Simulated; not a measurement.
# Ta₃O₇F seen along its three axes

Ta₃O₇F in the orthorhombic space group Cmmm, with a = 6.475 Å, b = 10.752 Å and c = 3.858 Å. Cell and atoms were relaxed with PBE with D3(BJ) dispersion.

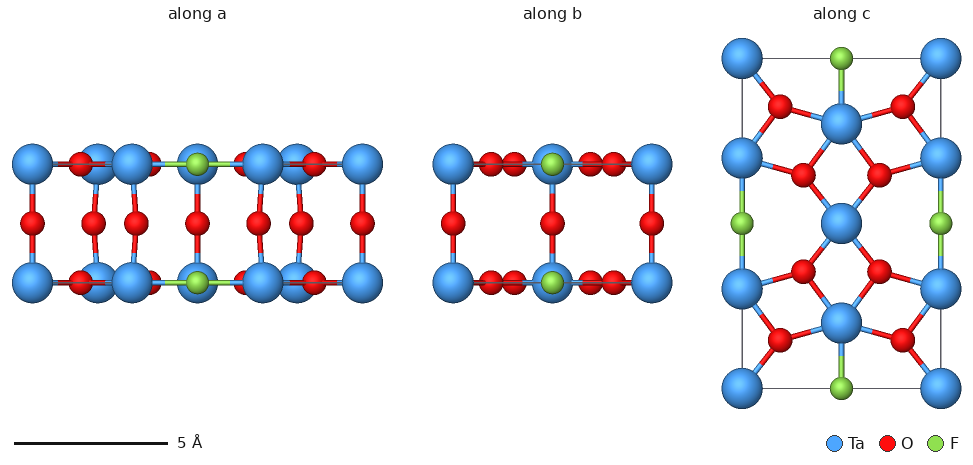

All three outlines are rectangles: b and c (10.75 by 3.86 Å) down a, a and c (6.47 by 3.86 Å) down b and a and b (6.47 by 10.75 Å) down c.

Atoms that lie behind one another merge in such a view: the 57 balls drawn show at 29 places down a, 17 places down b and 29 places down c.

The run (cell relaxation, PBE+D3(BJ), Ta3O7F, 11 atoms, k-mesh 4×4×6, cutoff 420 eV) took 26 s on 8 threads of Arm Neoverse N1, shared host.
